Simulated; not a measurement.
# NbS₂Br₂ bilayer: X-ray emission and the states behind it

NbS₂Br₂ bilayer, with a = 6.624 Å in the plane. Computed with LDA (a plane-wave cutoff of 420 eV and 6 × 6 × 1 k-points). Each emission line was made from the density of states around the emitting atom, broadened by 0.5 eV (Gaussian, full width) and by the core hole's lifetime, without transition matrix elements; energies count from the valence-band top, not from the core level.

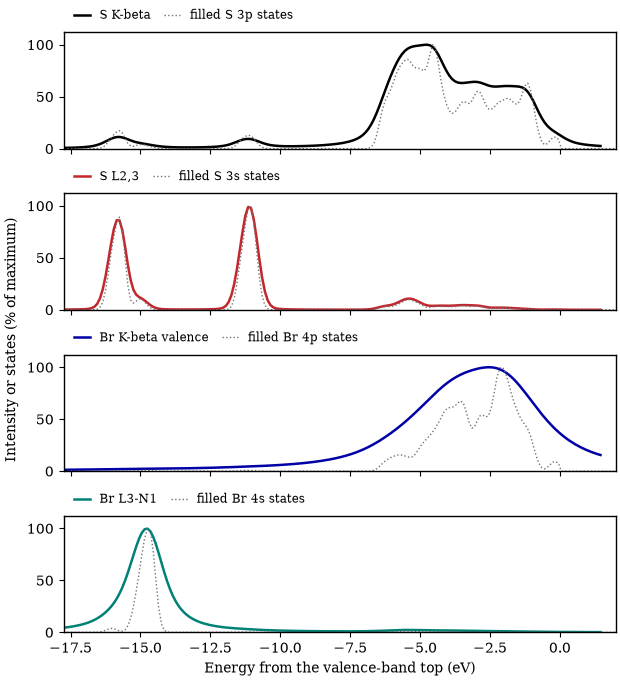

Maxima of at least 15 % of a line's height: S K-beta at −4.8 eV (100 %), −3.0 eV (64 %) and −1.9 eV (60 %); S L2,3 at −15.8 eV (87 %) and −11.1 eV (100 %); Br K-beta valence at −2.5 eV; Br L3-N1 at −14.8 eV. Each line shows only some of the states around its own atom: S K-beta the p states of S; S L2,3 the s and d states of S (this run's projection holds S 3s alone); Br K-beta valence the p states of Br; Br L3-N1 the s states of Br.

Run time: 61 s on 8 threads of Arm Neoverse V1, shared host (SCF, states at listed k-points and DOS, LDA, NbS2Br2, 20 atoms, k-mesh 6×6×1, cutoff 420 eV).
